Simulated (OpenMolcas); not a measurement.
## Multiconfigurational calculation for Pa⁴⁺

Pa⁴⁺, among 6 point charges of −1 e at 2.45 Å, octahedron (Oh), whose field is part of the energies. Computed at this level: state-averaged CASSCF, active space 1 electron in the shell 5f, basis ANO-RCC-VDZP, DKH2 scalar Hamiltonian, spin-orbit coupling by RASSI with atomic mean-field integrals (OpenMolcas).

### The input
```
&GATEWAY
Coord
1

Pa 0.0 0.0 0.0
Basis=ANO-RCC-VDZP
Group=XYZ
NoMove
AngMom=0.0 0.0 0.0
AMFI
XField
3 Angstrom 0
2.450000 0.000000 0.000000 -1.000000
0.000000 2.450000 0.000000 -1.000000
0.000000 0.000000 2.450000 -1.000000
&SEWARD
&RASSCF
FileOrb=start.orb
Symmetry=2
Spin=2
nActEl=1 0 0
Inactive=21 22
Ras2=0 7
CIRoot=7 7 1
SDav=7
CIMx=300
Iter=120 100
PrWF=0.3
OrbListing=Nothing
MaxOrb=0
>>> COPY $Project.JobIph JOB001
&RASSI
NrOfJobIphs=1 7
1 2 3 4 5 6 7
IphNames
JOB001
EJob
SpinOrbit
DIPRint=1.0
SOCoupling=1000.0
Subsets=2
Property=9
'ANGMOM' 1 'ANGMOM' 2 'ANGMOM' 3 'MLTPL  1' 1 'MLTPL  1' 2 'MLTPL  1' 3
'AMFI' 1 'AMFI' 2 'AMFI' 3
SOProperty=3
'ANGMOM' 1 'ANGMOM' 2 'ANGMOM' 3
```

The file start.orb holds starting orbitals from an earlier step. A driver script formed the levels outside the program, from RASSI's spin-orbit matrix and the active-space energies, averaged over the components of each term or state.

Run as:
```bash
OMP_NUM_THREADS=1 MOLCAS_MEM=2252 MOLCAS_PROJECT=a pymolcas a.inp > a.log  # once for each step of the input, in one work folder
```

### Log (extracts)
```
--- SEWARD ---
Basis set label: PA.ANO-RCC...8S7P5D3F1G.

      Electronic valence basis set:
      ------------------
      Associated Effective Charge  91.000000 au
      Associated Actual Charge     91.000000 au
      Nuclear Model: Point charge

      Shell  nPrim  nBasis  Cartesian Spherical Contaminant
         s      27       8        X
         p      24       7        X
         d      18       5                 X
         f      14       3                 X
         g       6       1                 X
                  Relativistic Douglas-Kroll-Hess integrals:
                    - DKH order of Hamiltonian: 2
                    - DKH order of Properties : 0
                  Atomic mean-field integrals
--- RASSCF ---
Wave function specifications:
      -----------------------------

      Number of closed shell electrons          86
      Number of electrons in active shells       1
      Max number of holes in RAS1 space          0
      Max nr of electrons in RAS3 space          0
      Number of inactive orbitals               43
      Number of active orbitals                  7
      Number of secondary orbitals              34
      Spin quantum number                      0.5
      State symmetry                             2
Orbital specifications:
      -----------------------

      Symmetry species                           1   2
                                                ag  au
      Frozen orbitals                            0   0
      Inactive orbitals                         21  22
      Active orbitals                            0   7
      RAS1 orbitals                              0   0
      RAS2 orbitals                              0   7
      RAS3 orbitals                              0   0
      Secondary orbitals                        21  13
      Deleted orbitals                           0   0
      Number of basis functions                 42  42
      Number of CSFs                             7
      Number of root(s) required                 7
      Iter CI   SX   CI       RASSCF       Energy    max ROT     max BLB   max BLB  Level Ln srch  Step   QN
          iter iter root      energy       change     param      element    value   shift minimum  type update
 Nr of preliminary CI iterations:   1
      Total energies have been shifted. Add               -27000.00 au
        1   1    7    0  -180.51938193    0.00E+00  -1.60E-01*  21  31 2  2.08E-01*  0.16   0.00    SX    NO
        2   1    7    0  -180.60656046   -8.72E-02*  3.07E-02   16  29 1  5.95E-02*  0.30   0.00    SX    NO
        3   1    6    0  -180.61069761   -4.14E-03*  5.52E-03   22  32 2  1.18E-02*  0.28   0.00    SX    NO
        4   1    6    0  -180.61094385   -2.46E-04*  2.03E-03   16  29 1  3.08E-03*  0.29   0.00    SX    NO
        5   1    5    0  -180.61096096   -1.71E-05* -2.63E-04   21  31 2  8.51E-04*  0.28   0.98    QN   YES
        6   1    4    0  -180.61096252   -1.56E-06*  1.19E-04   22  26 2  2.41E-04*  0.28   1.28    QN   YES
        7   1    4    0  -180.61096265   -1.34E-07* -3.86E-05   22  26 2  7.04E-05   0.28   1.17    QN   YES
        8   1    4    0  -180.61096267   -1.24E-08*  1.06E-05   22  32 2 -2.71E-05   0.28   1.33    QN   YES
        9   1    3    0  -180.61096267   -1.36E-09   9.90E-07   22  32 2 -2.86E-06   0.28   1.05    QN   YES
      Convergence after  9 iterations
       10   1    3    0  -180.61096267   -1.09E-11   9.90E-07   22  39 2  2.21E-07   0.28   1.05    QN   YES
      Natural orbitals and occupation numbers for root  1
      sym 2:   0.000000   1.000000   0.000000  -0.000000   0.000000   0.000000   0.000000
      Natural orbitals and occupation numbers for root  2
      sym 2:   0.000000   0.000000   0.000000  -0.000000   1.000000   0.000000   0.000000
      Natural orbitals and occupation numbers for root  3
      sym 2:   1.000000  -0.000000   0.000000   0.000000   0.000000   0.000000   0.000000
::    RASSCF root number  1 Total energy: -27180.61589978
::    RASSCF root number  2 Total energy: -27180.61222066
::    RASSCF root number  3 Total energy: -27180.61222066
::    RASSCF root number  4 Total energy: -27180.61222066
::    RASSCF root number  5 Total energy: -27180.60805897
::    RASSCF root number  6 Total energy: -27180.60805897
::    RASSCF root number  7 Total energy: -27180.60805897
--- RASSI ---
SPIN-FREE ENERGIES:
  (Shifted by EMIN (a.u.) =     -27180.6158997828)

 SF State       Relative EMIN(au)   Rel lowest level(eV)    D:o, cm**(-1)      L_eff

     1             0.0000000000        0.0000000000              0.0000         3.0
     2             0.0036791273        0.1001141550            807.4751         3.0
     3             0.0036791273        0.1001141550            807.4751         3.0
     4             0.0036791273        0.1001141550            807.4751         3.0
     5             0.0078408082        0.2133592606           1720.8585         3.0
     6             0.0078408082        0.2133592606           1720.8585         3.0
     7             0.0078408082        0.2133592606           1720.8585         3.0
     Dipole printing threshold changed to   1.00000000E+00
Eigenvalues of complex Hamiltonian:
   -----------------------------------
  (Shifted by EMIN (a.u.) =     -27180.6158997828)

 SO State       Relative EMIN(au)   Rel lowest level(eV)    D:o, cm**(-1)     J-value

     1            -0.0145283191        0.0000000000              0.0000         2.0
     2            -0.0145283191        0.0000000000              0.0000         2.0
     3            -0.0104776631        0.1102239638            889.0162         2.5
     4            -0.0104776631        0.1102239638            889.0162         2.5
     5            -0.0104776632        0.1102239620            889.0162         1.4
     6            -0.0104776632        0.1102239620            889.0162         1.4
     7             0.0140625337        0.7779967381           6274.9669         2.8
     8             0.0140625337        0.7779967381           6274.9669         2.8
     9             0.0178064219        0.8798731259           7096.6554         2.5
    10             0.0178064219        0.8798731259           7096.6554         2.5
    11             0.0178064219        0.8798731277           7096.6554         3.1
    12             0.0178064219        0.8798731277           7096.6554         3.1
    13             0.0203680746        0.9495792478           7658.8731         2.8
    14             0.0203680746        0.9495792478           7658.8731         2.8
Weights of the five most important spin-orbit-free states for each spin-orbit state.

 SO State  Total energy (au)           Spin-free states, spin, and weights
 -------------------------------------------------------------------------------------------------------
    1        -0.014528       1 0.5  0.4919    2 0.5  0.1694    4 0.5  0.1694    3 0.5  0.1694    5 0.5  0.0000
    2        -0.014528       1 0.5  0.4919    2 0.5  0.1694    4 0.5  0.1694    3 0.5  0.1694    5 0.5  0.0000
    3        -0.010478       7 0.5  0.3809    2 0.5  0.2282    4 0.5  0.1711    6 0.5  0.1080    5 0.5  0.0849
    4        -0.010478       7 0.5  0.3810    2 0.5  0.2277    4 0.5  0.1706    6 0.5  0.1076    5 0.5  0.0852
    5        -0.010478       5 0.5  0.2974    6 0.5  0.2749    3 0.5  0.2562    4 0.5  0.1136    2 0.5  0.0564
    6        -0.010478       5 0.5  0.2976    6 0.5  0.2746    3 0.5  0.2572    4 0.5  0.1130    2 0.5  0.0559
    7         0.014063       1 0.5  0.5081    3 0.5  0.1640    4 0.5  0.1640    2 0.5  0.1640    6 0.5  0.0000
    8         0.014063       1 0.5  0.5081    3 0.5  0.1640    4 0.5  0.1640    2 0.5  0.1640    6 0.5  0.0000
    9         0.017806       2 0.5  0.3068    7 0.5  0.2830    4 0.5  0.2294    6 0.5  0.0801    5 0.5  0.0631
   10         0.017806       2 0.5  0.3068    7 0.5  0.2830    4 0.5  0.2294    6 0.5  0.0801    5 0.5  0.0631
   11         0.017806       3 0.5  0.3449    5 0.5  0.2210    6 0.5  0.2041    4 0.5  0.1531    2 0.5  0.0757
   12         0.017806       3 0.5  0.3449    5 0.5  0.2210    6 0.5  0.2041    4 0.5  0.1531    2 0.5  0.0757
```

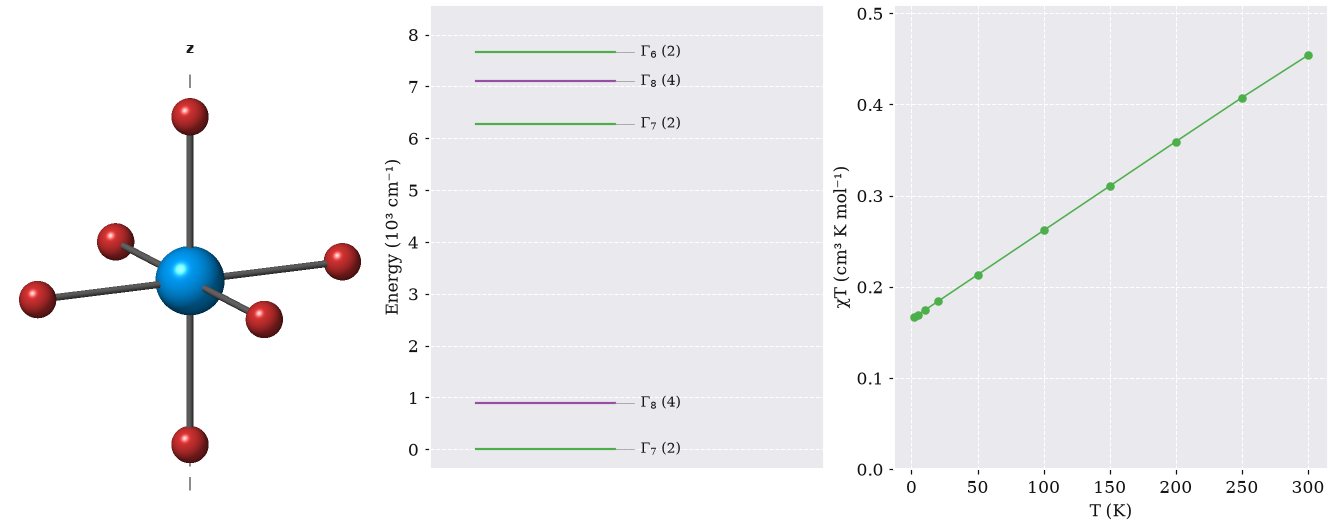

Pa⁴⁺ (5f) among 6 point charges of −1 e at 2.45 Å, arranged as: octahedron (Oh), with its levels and susceptibility. Labels give the representation in O, Td, D4 or D3 as the site allows (double group for half-integer spin) where it could be assigned and, in brackets, the degeneracy; spin-free states, where drawn, share the zero of the spin-orbit levels. Powder susceptibility by Van Vleck's formula. The ground level is Γ₇, a Kramers doublet, 100 % from states of spin multiplicity 2, effective J = 2.50, with |mJ| = 3/2 the largest share (83 %). Its principal g values are 1.32, 1.32 and 1.32, isotropic. The next level lies at 889 cm⁻¹ (Γ₈). The lowest J multiplet spreads over 889 cm⁻¹. χT is 0.166 cm³ K mol⁻¹ at 2 K and 0.454 at 300 K, an effective moment of 1.91 μB.

### Key numbers

- outcome: converged
- energy of the lowest spin-free term: −27180.61590 hartree
- energy of the lowest spin-orbit level: −27180.63043 hartree
- largest spread among components of a term: 0.0 cm⁻¹
- hardware: 1 CPU thread, shared host
- wall time: 1.8 s

### Notes

To bear in mind: point charges have no covalency.
